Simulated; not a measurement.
## Run report: CH₇ClOSi, single-point calculation

CH₇ClOSi, computed with RKS PBE0-D4/def2-TZVPP.

The geometry is the reactant side of a reaction. The reaction was set up to form Si1–Cl7 and O2–H6 and to break Si1–O2 and H6–Cl7 (atoms counted from 1 in the order of the input); sticks are drawn by distance alone. The geometry comes from this level: PBE0-D4/def2-TZVP.

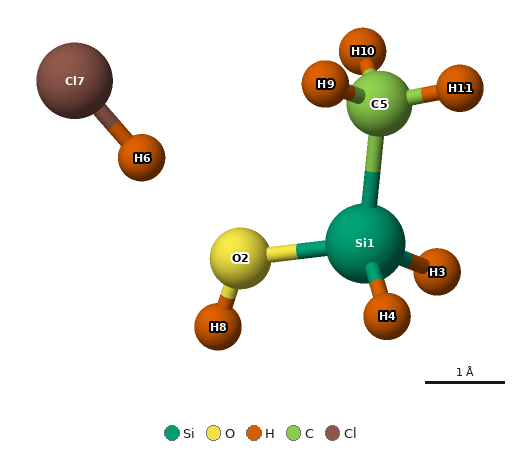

**Figure 1.** The input geometry (ball-and-stick view, seen at a tilt; atoms are numbered from 1 in the order of the input). Bond lengths as drawn: Cl–H 1.30 Å, C–H 1.09 Å, C–Si 1.85 Å, H–O 0.96 Å, H–Si 1.49 Å and O–Si 1.67 Å.

### Key numbers

| quantity | value |
| --- | --- |
| outcome | converged |
| total energy | −23591.4210 eV |
| mean-field energy | −23591.2554 eV |
| dispersion energy | −0.1656 eV |
| SCF solution under orbital rotations | stable |
| HOMO | −8.64 eV |
| LUMO | −0.06 eV |
| hardware | 4 threads of Arm Neoverse V1, 23 GiB of memory available, shared host |
| wall time | 2.8 s (CPU time 10 s) |
| peak memory | 0.58 GiB |

### Input
```yaml
crystal:
  periodic: [false, false, false]
  atoms:
    - {symbol: Si, position_ang: [-0.442386, -0.555967, -0.814625]}
    - {symbol: O, position_ang: [0.924037, 0.382613, -1.007554]}
    - {symbol: H, position_ang: [-0.147436, -1.947622, -1.253019]}
    - {symbol: H, position_ang: [-1.532300, -0.022645, -1.676969]}
    - {symbol: C, position_ang: [-0.878314, -0.473336, 0.981755]}
    - {symbol: H, position_ang: [1.625882, 1.403269, 0.296352]}
    - {symbol: Cl, position_ang: [2.066135, 2.118876, 1.292761]}
    - {symbol: H, position_ang: [1.298028, 0.468910, -1.885778]}
    - {symbol: H, position_ang: [-1.076173, 0.556071, 1.288401]}
    - {symbol: H, position_ang: [-0.064472, -0.860776, 1.598543]}
    - {symbol: H, position_ang: [-1.772898, -1.069193, 1.180235]}
basis:
  gaussian: {orbitals: def2-TZVPP}
hamiltonian: {xc: pbe0, dispersion: d4}
output: {orbitals: {seedname: orbitals}}
```

Launched with:
```bash
dft run in.yaml --threads 4 --pin off --events-out ev --progress --plain --max-ram 9574MiB
```

### Output
```
Functional definition: PBE0
  name "PBE0"
  cite "Adamo & Barone, J. Chem. Phys. 110, 6158 (1999) doi:10.1063/1.478522"
  cite "Perdew, Burke & Ernzerhof, Phys. Rev. Lett. 77, 3865 (1996) doi:10.1103/PhysRevLett.77.3865"
  parent pbe
  parameter a = 0.25
  parameter kappa = 0.804
  parameter beta = 0.06672455060314922
  exchange = (1 - a)*pbe_x(kappa = kappa, mu = beta*pi^2/3) + a*exact_x
  correlation = pbe_c(beta = beta)
1360 factors; their error is unknown
mean field evaluation 1: about -23583.0850 eV, gradient 6.6e1 eV
mean field evaluation 2: about -23575.6727 eV, gradient 8.9e1 eV
mean field evaluation 4: about -23591.1737 eV, gradient 3.9e0 eV
mean field evaluation 8: about -23591.2050 eV, gradient 3.8e-2 eV
mean field evaluation 16: about -23591.2553 eV, gradient 5.3e-5 eV
mean field -23591.25532688 eV, -866.9626425356 hartree, gradient 5.3e-5 eV, S^2 0.000000; 0 other end points of the search recorded, 0 dependent functions left out
reference -23591.25535983 eV, -866.9626437464 hartree; 26, 26 occupied and 218, 218 virtual orbitals, 1360 factors
Total energy: -23591.42098157 eV, -866.9687302332 hartree
```

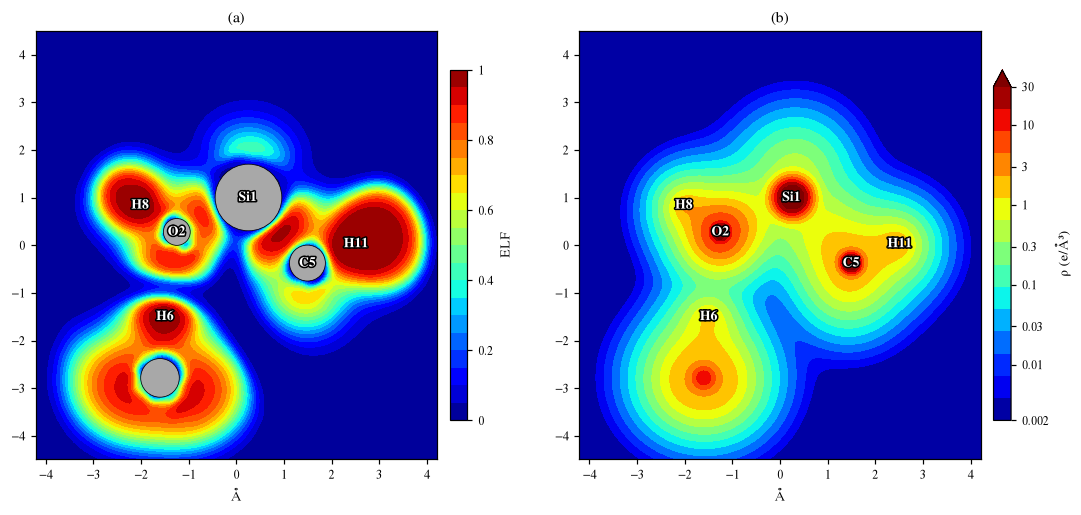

**Figure 2.** (a) electron localisation function; (b) total electron density on the plane of atoms O2, Si1 and C5. Grey discs, where drawn, cover atomic cores. Atoms in the plane: Si, O, C and H. Si–O (1.67 Å): ρ at the midpoint is about 1.1 e/Å³; the ELF peaks at about 0.85 between the atoms, which marks a polar covalent bond. C–Si (1.85 Å): ρ is about 1 e/Å³ halfway; the ELF peaks at about 0.95 between the atoms (a shared electron pair). O–H (0.96 Å): ρ at the midpoint is about 3.8 e/Å³, with its minimum of 2.5 e/Å³ about 0.8 Å from O; the ELF climbs to about 1 towards the hydrogen, as it does in any bond to H; a covalent bond by its length.

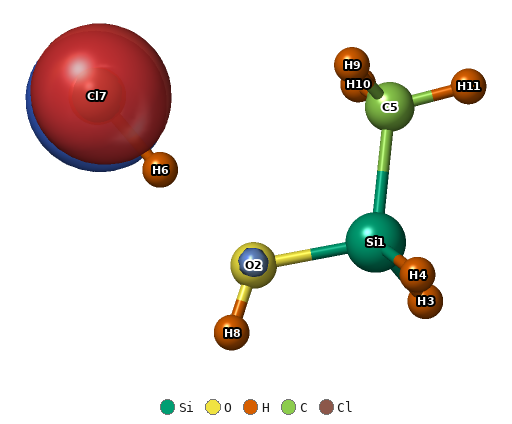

**Figure 3.** The HOMO at ±0.2 Å⁻³ᐟ² (blue and red are the two phases), seen face on. Its energy is −8.64 eV.

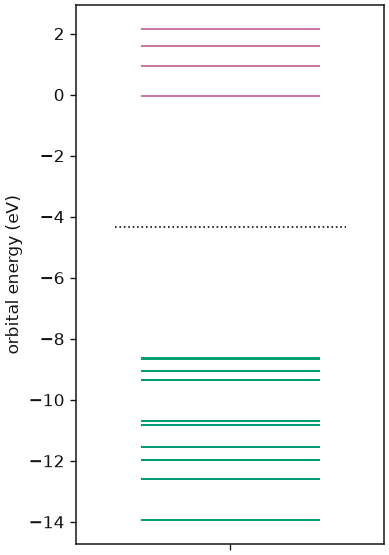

**Figure 4.** Orbital energies near the frontier; the dotted line parts filled from empty levels, and levels within 0.02 eV of each other stand side by side. Highest filled −8.64 eV, lowest empty −0.06 eV, 8.58 eV apart.
